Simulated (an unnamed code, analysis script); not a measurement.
# Does YCo₅ want to be a ferromagnet?

YCo₅ (space group P6/mmm, No. 191), a = 4.942 Å and c = 3.976 Å. The total spin moment was held at a series of values (the cell holds 6 atoms), computed with PBE in the unnamed code (a plane-wave cutoff of 420 eV and 9 × 9 × 10 k-points). The second plot shows the slope dE/dM, which is the magnetic field needed to hold each moment. Energies count from the state without a moment.

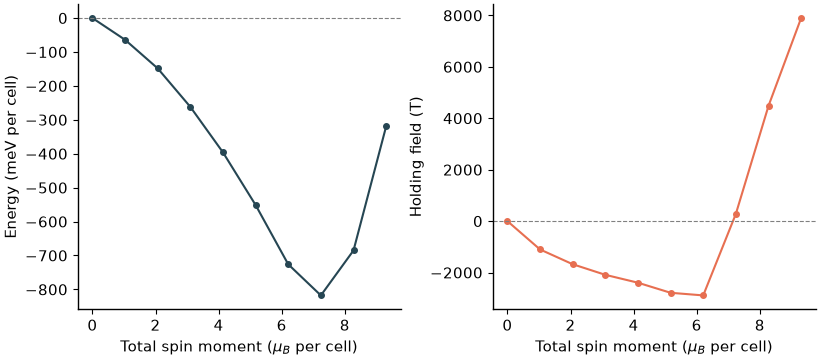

The energy falls as soon as a moment forms, so the state without spin is unstable, as by Stoner's criterion. A run with a free moment settles at 7.16 μB per cell, where the slope vanishes. The lowest point of the curve is 818 meV below the state without spin. Holding 9.31 μB would take about 7900 T, far more than any laboratory magnet gives. The real crystal is a ferromagnet below about 980 K (arXiv:1806.04650).

Wall times in the study that this comes from, which may hold more runs than are used here (unnamed code, YCo5, 6 atoms, k-mesh 9×9×10, cutoff 420 eV), on shared hosts:

| run | level | hardware | runs | wall time |
| --- | --- | --- | --- | --- |
| SCF, from a saved state | PBE, spin-polarised | 2 threads of Intel Xeon at 2.50GHz (Skylake/Cascade Lake) | 1 | 1.8 min |
| SCF | PBE | 1 thread of Intel Xeon at 2.50GHz (Skylake/Cascade Lake) | 2 | 51 to 57 s each |
| SCF | PBE, spin-polarised | 1 thread of Intel Xeon at 2.50GHz (Skylake/Cascade Lake) | 13 | 2 to 3.2 min each |

Each time is that of one step. Some steps read the files of earlier runs, which need not all be listed here.
